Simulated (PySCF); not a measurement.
**2-amino-1-fluorobenzene: NMR shifts at several levels of theory**

How much do the NMR shifts of 2-amino-1-fluorobenzene (`Nc1ccccc1F`) depend on the level of theory, and what does each level cost?

The runs use PySCF 2.14.0, with density-fitted response routines of our own; the level of theory stands in each step. All values are computed, except where a source is named. Atoms count from 0, in the outputs and in this text.

**What was measured.**

Viesser, Ducati, Tormena, Autschbach, PCCP 2018 (ESI) reports, for a solution: 13C shift of C6 in CDCl3 against TMS 151.94 ppm.

From G. Saielli, R. Bini, A. Bagno, Computational 19F NMR. 2. Organic compounds, RSC Adv. 2014, ESI (exp. from Berger-Braun-Kalinowski 1994 and Everett 1995): 19F shift of F7 against CFCl3 (phase not stated) -135.9 ppm.

The runs below are set against these values where they give the same quantity.

## (1) Starting geometry

14 atoms, charge 0, multiplicity 1; geometry from: GFN2-xTB.

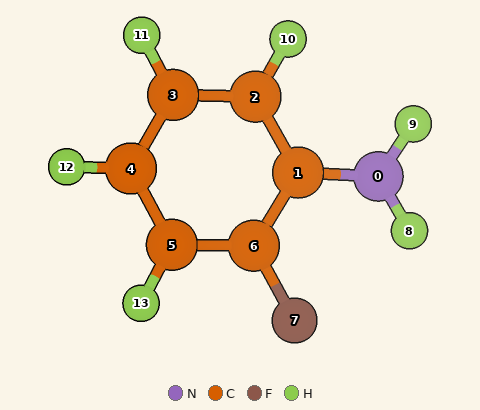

The starting geometry (nitrogen purple, carbon orange, fluorine brown, hydrogen green), atoms numbered.

## (2) Geometry optimisation at PBE0-D3(BJ)/def2-SVP

What the job is given:

```
{"job": {"xc": "PBE0", "basis": "def2-SVP", "d3": "d3bj", "grid": 1, "kind": "geom"}, "charge": 0, "multiplicity": 1}
N     -2.287275    -0.114053     0.045049
C     -0.913759    -0.064283     0.040093
C     -0.131060    -1.140680     0.458968
C      1.247312    -1.092588     0.374460
C      1.886628     0.028051    -0.127677
C      1.134731     1.114208    -0.545873
C     -0.237476     1.053742    -0.456857
F     -0.978982     2.126478    -0.851111
H     -2.767962     0.766422    -0.043985
H     -2.718619    -0.786818     0.655810
H     -0.624257    -2.018210     0.850957
H      1.828382    -1.939120     0.707961
H      2.962386     0.060992    -0.193200
H      1.599272     2.005387    -0.936761
```

Output:

```text
step   0  E = -386.14249444  max force = 0.015698
step   1  E = -386.14387370  max force = 0.003833
step   2  E = -386.14389504  max force = 0.001117
step   3  E = -386.14389864  max force = 0.001511
step   4  E = -386.14390917  max force = 0.000426
optimisation converged
```

Run time: 40 s. Hardware: 1 thread, shared host.

Step by step:

| step | energy from step 0 (eV) | largest force component (eV/Å) |
| --- | --- | --- |
| 0 | 0.0000 | 0.8072 |
| 1 | -0.0375 | 0.1971 |
| 2 | -0.0381 | 0.0574 |
| 3 | -0.0382 | 0.0777 |
| 4 | -0.0385 | 0.0219 |

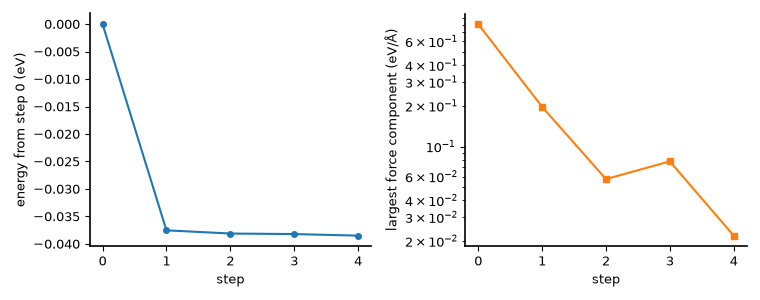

Energy and largest force along the relaxation.

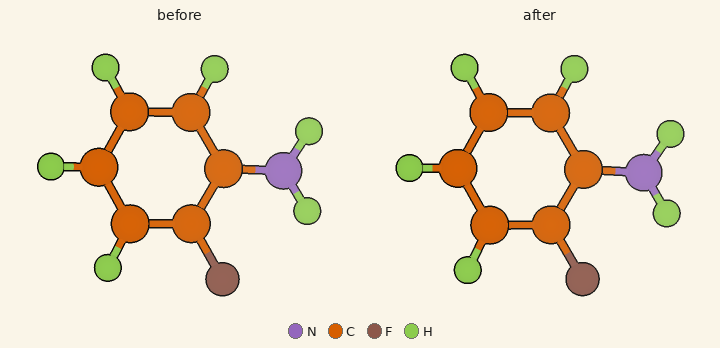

The geometry before (left) and after (right).

Distances of close pairs at the start and the end, largest changes first:

| bond | before (Å) | after (Å) | change (Å) |
| --- | --- | --- | --- |
| C6–F7 | 1.362 | 1.344 | -0.018 |
| C5–H13 | 1.078 | 1.092 | +0.013 |
| C4–H12 | 1.078 | 1.091 | +0.013 |
| C2–H10 | 1.080 | 1.093 | +0.013 |
| C3–H11 | 1.080 | 1.092 | +0.013 |
| C2–C3 | 1.382 | 1.394 | +0.012 |
| C4–C5 | 1.386 | 1.397 | +0.011 |
| C3–C4 | 1.384 | 1.393 | +0.009 |

The final coordinates are the input of the step that follows.

| at the end point | value |
| --- | --- |
| point group (found at 0.08 Å tolerance) | C1 |
| rotational constants (GHz, main isotopes) | 3.332, 2.220, 1.333 |
| dipole moment (D) | 1.75 |

## (3) Shielding tensors: PBE/pcSseg-1

What the job is given:

```
{"job": {"kind": "nmr", "xc": "PBE", "basis": "pcSseg-1", "pop": false}, "charge": 0, "multiplicity": 1}
N     -2.405842    -0.086205     0.094754
C     -1.029633    -0.067102     0.083072
C     -0.237987    -1.142766     0.510867
C      1.152176    -1.088955     0.428913
C      1.792872     0.037559    -0.081858
C      1.024822     1.122871    -0.509812
C     -0.352686     1.054996    -0.422891
F     -1.105101     2.096021    -0.819033
H     -2.857619     0.815924     0.024991
H     -2.844954    -0.722671     0.745265
H     -0.730749    -2.033897     0.908538
H      1.739432    -1.944368     0.770512
H      2.881519     0.079249    -0.146364
H      1.479571     2.030707    -0.911038
```

Level: GIAO PBE/pcSseg-1 NMR shielding, non-relativistic, gas phase.

Output:

```text
coarse grid: 12384 points
cycle   1  E = -386.1870022393  dE =  1.142e+00  |g| = 6.532e-01  |ddm| = 3.802e+00
cycle   2  E = -386.0237257076  dE =  1.633e-01  |g| = 1.053e+00  |ddm| = 1.550e+00
cycle   3  E = -386.2663681014  dE = -2.426e-01  |g| = 2.536e-01  |ddm| = 1.090e+00
cycle   4  E = -386.2847122888  dE = -1.834e-02  |g| = 5.529e-02  |ddm| = 3.223e-01
cycle   5  E = -386.2853127120  dE = -6.004e-04  |g| = 3.051e-02  |ddm| = 7.962e-02
cycle   6  E = -386.2855315549  dE = -2.188e-04  |g| = 6.380e-03  |ddm| = 3.417e-02
cycle   7  E = -386.2855375432  dE = -5.988e-06  |g| = 3.822e-03  |ddm| = 8.862e-03
cycle   8  E = -386.2855415984  dE = -4.055e-06  |g| = 5.140e-04  |ddm| = 4.174e-03
final grid: 122080 points
cycle   9  E = -386.3542995367  dE = -3.482e-05  |g| = 1.341e-02  |ddm| = 5.924e-02
cycle  10  E = -386.3542305750  dE =  6.896e-05  |g| = 2.278e-02  |ddm| = 3.398e-02
cycle  11  E = -386.3543394591  dE = -1.089e-04  |g| = 3.800e-03  |ddm| = 2.340e-02
cycle  12  E = -386.3543422492  dE = -2.790e-06  |g| = 6.333e-04  |ddm| = 4.454e-03
cycle  13  E = -386.3543423250  dE = -7.575e-08  |g| = 3.624e-04  |ddm| = 9.380e-04
cycle  14  E = -386.3543423603  dE = -3.532e-08  |g| = 4.171e-05  |ddm| = 3.767e-04
cycle  15  E = -386.3543423606  dE = -2.977e-10  |g| = 2.604e-05  |ddm| = 6.131e-05
converged SCF energy = -386.3543423606

GIAO shielding tensors (ppm)
atom      isotropic    diamagn.    paramagn.     s11        s22        s33       span
  0 N      194.012     313.408    -119.396    161.295    187.119    233.621     72.326
  1 C       43.378     256.278    -212.900    -20.279      7.230    143.184    163.464
  2 C       64.572     253.208    -188.636    -18.317     58.371    153.661    171.978
  3 C       53.745     252.458    -198.713    -50.527     43.767    167.995    218.522
  4 C       61.380     253.566    -192.186    -33.522     52.412    165.250    198.772
  5 C       63.373     256.381    -193.009    -19.619     50.592    159.145    178.765
  6 C       23.470     249.780    -226.310    -34.995     27.902     77.502    112.497
  7 F      303.429     475.099    -171.670    236.710    274.978    398.600    161.890
  8 H       27.724      31.356      -3.632     19.815     28.532     34.825     15.010
  9 H       28.386      30.304      -1.918     21.741     26.871     36.546     14.804
 10 H       24.696      31.336      -6.640     21.182     24.633     28.273      7.090
 11 H       24.375      30.013      -5.638     21.370     25.130     26.626      5.256
 12 H       24.693      30.100      -5.407     21.569     25.987     26.524      4.956
 13 H       24.374      29.917      -5.543     21.401     24.525     27.197      5.796
```

Wall time 27 s (1 thread, shared host).

The references, computed at this level on geometries of the same kind, shield at (ppm): 1H TMS 31.20, 13C TMS 180.0, 19F CFCl3 144.7, 15N NH3 265.1. Their shielding less the atom's gives the shift. The references are single molecules in the gas phase, so shifts against H2O, NH3, PH3, H3PO4 or CFCl3 are not on the usual liquid scales and can be off by tens of ppm. Atoms listed in one row are averaged.

| atoms | environment | σ (ppm) | δ (ppm) | measured |
| --- | --- | --- | --- | --- |
| C6 | aromatic carbon bearing fluorine | 23.5 | 156.6 | 151.9 [a] |
| C1 | aromatic carbon bearing nitrogen | 43.4 | 136.7 | – |
| C3 | aromatic CH | 53.7 | 126.3 | – |
| C4 | aromatic CH | 61.4 | 118.7 | – |
| C5 | aromatic CH | 63.4 | 116.7 | – |
| C2 | aromatic CH | 64.6 | 115.5 | – |
| H13 | hydrogen on an aromatic CH | 24.37 | 6.82 | – |
| H11 | hydrogen on an aromatic CH | 24.38 | 6.82 | – |
| H12 | hydrogen on an aromatic CH | 24.69 | 6.50 | – |
| H10 | hydrogen on an aromatic CH | 24.70 | 6.50 | – |
| H8, H9 | hydrogen on an aniline-type nitrogen | 28.05 | 3.14 | – |
| N0 | aniline-type nitrogen | 194.0 | 71.0 | – |
| F7 | aryl fluorine | 303.4 | -158.7 | -135.9 [b] |

Sources of the measured values: [a] solution, CDCl3; Viesser, Ducati, Tormena, Autschbach, PCCP 2018 (ESI), against TMS; [b] G. Saielli, R. Bini, A. Bagno, Computational 19F NMR. 2. Organic compounds, RSC Adv. 2014, ESI (exp. from Berger-Braun-Kalinowski 1994 and Everett 1995), against CFCl3.

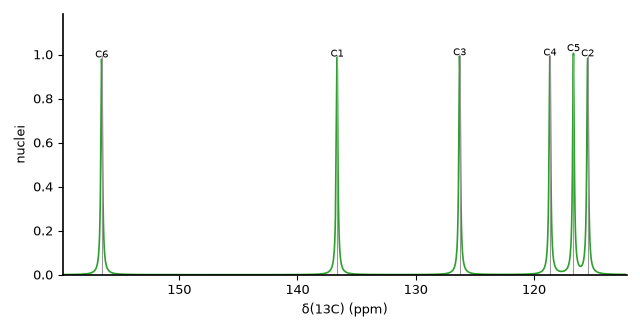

13C lines at the computed shifts, without couplings. Lines are broadened to a width of 0.16 ppm (Lorentzian).

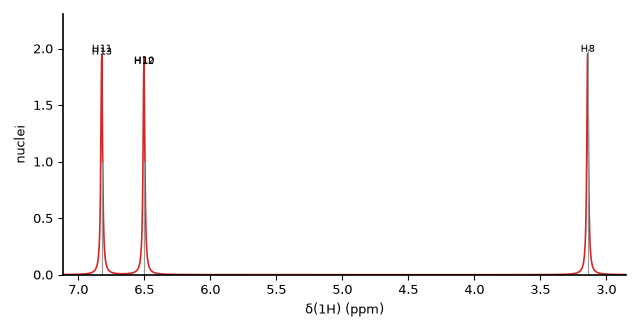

1H lines at the computed shifts, without couplings. Lines are broadened to a width of 0.01 ppm (Lorentzian).

## (4) Shielding tensors: BLYP/pcSseg-1

Same as in step 3 but for these lines:

```diff
@@ -1,2 +1,2 @@
-{"job": {"kind": "nmr", "xc": "PBE", "basis": "pcSseg-1", "pop": false}, "charge": 0, "multiplicity": 1}
+{"job": {"kind": "nmr", "xc": "BLYP", "basis": "pcSseg-1", "pop": false}, "charge": 0, "multiplicity": 1}
 N     -2.405842    -0.086205     0.094754
```

Method: GIAO BLYP/pcSseg-1 NMR shielding, non-relativistic, gas phase.

Output:

```text
coarse grid: 12384 points
cycle   1  E = -386.4986577401  dE =  1.137e+00  |g| = 7.032e-01  |ddm| = 3.831e+00
cycle   2  E = -386.3103370325  dE =  1.883e-01  |g| = 1.143e+00  |ddm| = 1.685e+00
cycle   3  E = -386.5902825762  dE = -2.799e-01  |g| = 2.543e-01  |ddm| = 1.161e+00
cycle   4  E = -386.6082740664  dE = -1.799e-02  |g| = 6.485e-02  |ddm| = 3.281e-01
cycle   5  E = -386.6091618057  dE = -8.877e-04  |g| = 3.336e-02  |ddm| = 9.170e-02
cycle   6  E = -386.6094233005  dE = -2.615e-04  |g| = 6.911e-03  |ddm| = 3.760e-02
cycle   7  E = -386.6094305343  dE = -7.234e-06  |g| = 4.006e-03  |ddm| = 9.265e-03
cycle   8  E = -386.6094349511  dE = -4.417e-06  |g| = 5.661e-04  |ddm| = 4.353e-03
final grid: 122080 points
cycle   9  E = -386.6879666635  dE = -3.879e-05  |g| = 1.018e-02  |ddm| = 5.149e-02
cycle  10  E = -386.6879217930  dE =  4.487e-05  |g| = 1.813e-02  |ddm| = 2.560e-02
cycle  11  E = -386.6879881767  dE = -6.638e-05  |g| = 2.813e-03  |ddm| = 1.833e-02
cycle  12  E = -386.6879898468  dE = -1.670e-06  |g| = 5.141e-04  |ddm| = 3.313e-03
cycle  13  E = -386.6879898959  dE = -4.912e-08  |g| = 2.891e-04  |ddm| = 7.715e-04
cycle  14  E = -386.6879899181  dE = -2.217e-08  |g| = 3.759e-05  |ddm| = 2.959e-04
cycle  15  E = -386.6879899183  dE = -2.241e-10  |g| = 2.364e-05  |ddm| = 5.458e-05
converged SCF energy = -386.6879899183

GIAO shielding tensors (ppm)
atom      isotropic    diamagn.    paramagn.     s11        s22        s33       span
  0 N      190.499     312.386    -121.887    157.083    181.944    232.471     75.389
  1 C       36.689     256.795    -220.106    -28.444      0.053    138.459    166.903
  2 C       59.351     253.510    -194.160    -25.260     54.999    148.313    173.573
  3 C       48.086     252.316    -204.230    -58.405     40.277    162.385    220.790
  4 C       56.112     253.378    -197.267    -40.861     49.152    160.044    200.905
  5 C       57.915     256.406    -198.491    -26.649     46.749    153.646    180.295
  6 C       17.036     250.241    -233.206    -42.787     21.005     72.888    115.675
  7 F      304.946     475.953    -171.008    240.435    278.616    395.786    155.351
  8 H       27.919      31.421      -3.502     20.091     28.878     34.788     14.697
  9 H       28.592      30.301      -1.709     22.027     27.269     36.480     14.454
 10 H       24.966      31.640      -6.673     21.543     24.736     28.620      7.077
 11 H       24.652      30.221      -5.570     21.714     25.257     26.984      5.270
 12 H       24.973      30.270      -5.297     21.921     26.104     26.893      4.973
 13 H       24.635      30.129      -5.495     21.751     24.637     27.517      5.766
```

It took 27 s on 1 thread, shared host.

This run: δ C6 158.3, C1 138.6, C3 127.2, C4 119.2, H13 6.73, H11 6.71 ppm.

## (5) NMR shieldings: B97-D/pcSseg-1

Same as in step 4 but for these lines:

```diff
@@ -1,2 +1,2 @@
-{"job": {"kind": "nmr", "xc": "BLYP", "basis": "pcSseg-1", "pop": false}, "charge": 0, "multiplicity": 1}
+{"job": {"kind": "nmr", "xc": "B97-D", "basis": "pcSseg-1", "pop": false}, "charge": 0, "multiplicity": 1}
 N     -2.405842    -0.086205     0.094754
```

Method: GIAO B97-D/pcSseg-1 NMR shielding, non-relativistic, gas phase.

Output:

```text
coarse grid: 12384 points
cycle   1  E = -386.3918873390  dE =  1.134e+00  |g| = 6.786e-01  |ddm| = 3.831e+00
cycle   2  E = -386.2377333668  dE =  1.542e-01  |g| = 1.087e+00  |ddm| = 1.571e+00
cycle   3  E = -386.4759715531  dE = -2.382e-01  |g| = 2.280e-01  |ddm| = 1.078e+00
cycle   4  E = -386.4903335111  dE = -1.436e-02  |g| = 5.798e-02  |ddm| = 2.906e-01
cycle   5  E = -386.4910689419  dE = -7.354e-04  |g| = 3.078e-02  |ddm| = 8.779e-02
cycle   6  E = -386.4912966439  dE = -2.277e-04  |g| = 5.149e-03  |ddm| = 3.439e-02
cycle   7  E = -386.4912997434  dE = -3.100e-06  |g| = 3.497e-03  |ddm| = 7.628e-03
cycle   8  E = -386.4913032141  dE = -3.471e-06  |g| = 5.175e-04  |ddm| = 3.868e-03
final grid: 122080 points
cycle   9  E = -386.5314383560  dE = -6.855e-05  |g| = 2.302e-02  |ddm| = 7.209e-02
cycle  10  E = -386.5312075931  dE =  2.308e-04  |g| = 4.416e-02  |ddm| = 5.730e-02
cycle  11  E = -386.5315205786  dE = -3.130e-04  |g| = 2.070e-03  |ddm| = 4.118e-02
cycle  12  E = -386.5315213654  dE = -7.868e-07  |g| = 9.442e-04  |ddm| = 2.774e-03
cycle  13  E = -386.5315215575  dE = -1.921e-07  |g| = 3.745e-04  |ddm| = 1.168e-03
cycle  14  E = -386.5315215986  dE = -4.110e-08  |g| = 7.664e-05  |ddm| = 4.381e-04
cycle  15  E = -386.5315216000  dE = -1.349e-09  |g| = 3.013e-05  |ddm| = 9.224e-05
cycle  16  E = -386.5315216002  dE = -2.055e-10  |g| = 7.925e-06  |ddm| = 3.065e-05
converged SCF energy = -386.5315216002

GIAO shielding tensors (ppm)
atom      isotropic    diamagn.    paramagn.     s11        s22        s33       span
  0 N      194.154     313.437    -119.283    163.161    186.319    232.983     69.821
  1 C       45.632     256.751    -211.119    -16.247     10.631    142.512    158.759
  2 C       67.190     253.712    -186.522    -13.881     61.975    153.477    167.358
  3 C       56.459     252.722    -196.263    -45.386     47.967    166.795    212.181
  4 C       64.049     253.721    -189.673    -28.606     56.473    164.279    192.884
  5 C       65.780     256.532    -190.752    -15.068     53.797    158.613    173.682
  6 C       26.545     250.636    -224.090    -30.322     31.086     78.871    109.193
  7 F      310.928     476.258    -165.330    247.812    285.312    399.661    151.849
  8 H       27.897      31.360      -3.463     20.001     28.749     34.941     14.940
  9 H       28.588      30.321      -1.733     21.917     27.168     36.678     14.760
 10 H       24.992      31.615      -6.623     21.456     25.007     28.514      7.058
 11 H       24.670      30.209      -5.539     21.652     25.495     26.863      5.210
 12 H       24.986      30.257      -5.271     21.852     26.341     26.766      4.914
 13 H       24.658      30.110      -5.453     21.653     24.888     27.432      5.779
```

Wall time 28 s (1 thread, shared host).

Key values: δ C6 152.6, C1 133.5, C3 122.7, C4 115.1, H13 6.75, H11 6.74 ppm.

## (6) Shielding tensors: OPBE/pcSseg-1

Same as in step 5 but for these lines:

```diff
@@ -1,2 +1,2 @@
-{"job": {"kind": "nmr", "xc": "B97-D", "basis": "pcSseg-1", "pop": false}, "charge": 0, "multiplicity": 1}
+{"job": {"kind": "nmr", "xc": "OPBE", "basis": "pcSseg-1", "pop": false}, "charge": 0, "multiplicity": 1}
 N     -2.405842    -0.086205     0.094754
```

Level: GIAO OPBE/pcSseg-1 NMR shielding, non-relativistic, gas phase.

Output:

```text
coarse grid: 12384 points
cycle   1  E = -386.5137355733  dE =  1.143e+00  |g| = 6.218e-01  |ddm| = 3.783e+00
cycle   2  E = -386.3847927902  dE =  1.289e-01  |g| = 9.733e-01  |ddm| = 1.454e+00
cycle   3  E = -386.5846376692  dE = -1.998e-01  |g| = 2.383e-01  |ddm| = 1.017e+00
cycle   4  E = -386.6009310699  dE = -1.629e-02  |g| = 5.170e-02  |ddm| = 3.039e-01
cycle   5  E = -386.6014778091  dE = -5.467e-04  |g| = 2.906e-02  |ddm| = 7.803e-02
cycle   6  E = -386.6016787192  dE = -2.009e-04  |g| = 5.522e-03  |ddm| = 3.215e-02
cycle   7  E = -386.6016827321  dE = -4.013e-06  |g| = 3.567e-03  |ddm| = 8.423e-03
cycle   8  E = -386.6016863400  dE = -3.608e-06  |g| = 5.238e-04  |ddm| = 4.061e-03
final grid: 122080 points
cycle   9  E = -386.6266786904  dE = -1.723e-04  |g| = 1.610e-02  |ddm| = 9.043e-02
cycle  10  E = -386.6266211876  dE =  5.750e-05  |g| = 2.498e-02  |ddm| = 3.779e-02
cycle  11  E = -386.6267181752  dE = -9.699e-05  |g| = 3.338e-03  |ddm| = 2.524e-02
cycle  12  E = -386.6267207727  dE = -2.598e-06  |g| = 6.165e-04  |ddm| = 3.636e-03
cycle  13  E = -386.6267207868  dE = -1.408e-08  |g| = 5.219e-04  |ddm| = 1.033e-03
cycle  14  E = -386.6267208667  dE = -7.990e-08  |g| = 7.067e-05  |ddm| = 6.178e-04
cycle  15  E = -386.6267208679  dE = -1.246e-09  |g| = 2.866e-05  |ddm| = 9.960e-05
cycle  16  E = -386.6267208681  dE = -1.975e-10  |g| = 8.433e-06  |ddm| = 2.986e-05
converged SCF energy = -386.6267208681

GIAO shielding tensors (ppm)
atom      isotropic    diamagn.    paramagn.     s11        s22        s33       span
  0 N      197.916     314.142    -116.226    166.640    192.226    234.881     68.241
  1 C       55.341     255.213    -199.872     -4.473     20.962    149.535    154.008
  2 C       74.278     251.553    -177.275     -4.428     66.980    160.282    164.711
  3 C       64.368     251.265    -186.897    -34.155     53.845    173.415    207.570
  4 C       71.180     252.253    -181.073    -18.489     61.607    170.421    188.910
  5 C       73.386     254.742    -181.356     -5.249     59.914    165.493    170.742
  6 C       36.130     249.463    -213.334    -19.109     41.005     86.493    105.602
  7 F      305.170     475.409    -170.239    235.561    280.337    399.611    164.050
  8 H       27.666      31.381      -3.714     19.692     28.318     34.989     15.297
  9 H       28.357      30.504      -2.148     21.608     26.703     36.758     15.150
 10 H       24.677      31.458      -6.781     21.045     24.838     28.149      7.103
 11 H       24.314      30.199      -5.884     21.241     25.235     26.467      5.226
 12 H       24.613      30.310      -5.698     21.410     26.074     26.354      4.944
 13 H       24.350      30.061      -5.711     21.248     24.690     27.110      5.862
```

Wall time 28 s (1 thread, shared host).

In short: δ C6 149.0, C1 129.8, C3 120.8, C4 114.0, H11 6.91, H13 6.88 ppm.

## (7) Nuclear shieldings: B3LYP/pcSseg-1

Same as in step 6 but for these lines:

```diff
@@ -1,2 +1,2 @@
-{"job": {"kind": "nmr", "xc": "OPBE", "basis": "pcSseg-1", "pop": false}, "charge": 0, "multiplicity": 1}
+{"job": {"kind": "nmr", "xc": "B3LYP", "basis": "pcSseg-1", "pop": false}, "charge": 0, "multiplicity": 1}
 N     -2.405842    -0.086205     0.094754
```

With the program's defaults for keys left out, this is: GIAO B3LYP/pcSseg-1 NMR shielding, non-relativistic, gas phase.

Output:

```text
coarse grid: 12384 points
cycle   1  E = -386.6732187530  dE =  1.339e+00  |g| = 5.889e-01  |ddm| = 3.758e+00
cycle   2  E = -386.6129516531  dE =  6.027e-02  |g| = 8.075e-01  |ddm| = 1.210e+00
cycle   3  E = -386.7415127944  dE = -1.286e-01  |g| = 1.307e-01  |ddm| = 7.123e-01
cycle   4  E = -386.7457380755  dE = -4.225e-03  |g| = 4.322e-02  |ddm| = 1.696e-01
cycle   5  E = -386.7461802994  dE = -4.422e-04  |g| = 1.584e-02  |ddm| = 5.366e-02
cycle   6  E = -386.7462367477  dE = -5.645e-05  |g| = 3.680e-03  |ddm| = 1.748e-02
cycle   7  E = -386.7462396321  dE = -2.884e-06  |g| = 1.008e-03  |ddm| = 3.736e-03
final grid: 122080 points
cycle   8  E = -386.8099572626  dE = -3.094e-05  |g| = 6.414e-03  |ddm| = 3.759e-02
cycle   9  E = -386.8099495071  dE =  7.756e-06  |g| = 9.105e-03  |ddm| = 1.359e-02
cycle  10  E = -386.8099662560  dE = -1.675e-05  |g| = 1.175e-03  |ddm| = 8.203e-03
cycle  11  E = -386.8099665238  dE = -2.678e-07  |g| = 1.917e-04  |ddm| = 1.183e-03
cycle  12  E = -386.8099665284  dE = -4.625e-09  |g| = 1.434e-04  |ddm| = 3.272e-04
cycle  13  E = -386.8099665338  dE = -5.348e-09  |g| = 1.585e-05  |ddm| = 1.491e-04
cycle  14  E = -386.8099665338  dE = -4.604e-11  |g| = 7.985e-06  |ddm| = 1.994e-05
converged SCF energy = -386.8099665338

GIAO shielding tensors (ppm)
atom      isotropic    diamagn.    paramagn.     s11        s22        s33       span
  0 N      197.101     313.599    -116.497    164.781    188.509    238.015     73.233
  1 C       37.721     255.999    -218.278    -32.674      1.740    144.096    176.770
  2 C       60.920     253.812    -192.892    -26.859     55.008    154.611    181.470
  3 C       48.990     253.050    -204.060    -61.289     39.978    168.280    229.569
  4 C       57.727     254.102    -196.375    -42.697     49.570    166.308    209.005
  5 C       58.736     256.678    -197.942    -28.982     45.709    159.482    188.464
  6 C       20.512     250.178    -229.666    -45.850     26.882     80.504    126.354
  7 F      322.426     476.353    -153.927    261.360    300.296    405.622    144.262
  8 H       27.894      31.304      -3.410     19.765     28.717     35.199     15.434
  9 H       28.550      30.291      -1.741     21.600     27.115     36.935     15.336
 10 H       24.844      31.436      -6.593     21.166     24.813     28.552      7.386
 11 H       24.506      30.085      -5.579     21.362     25.282     26.873      5.511
 12 H       24.852      30.120      -5.268     21.591     26.194     26.771      5.180
 13 H       24.457      29.915      -5.459     21.309     24.638     27.423      6.114
```

Run time: 17 s. Hardware: 1 thread, shared host.

In short: δ C6 158.7, C1 141.5, C3 130.2, C4 121.5, H13 6.93, H11 6.88 ppm.

(Part 1 of 2 ends here.)
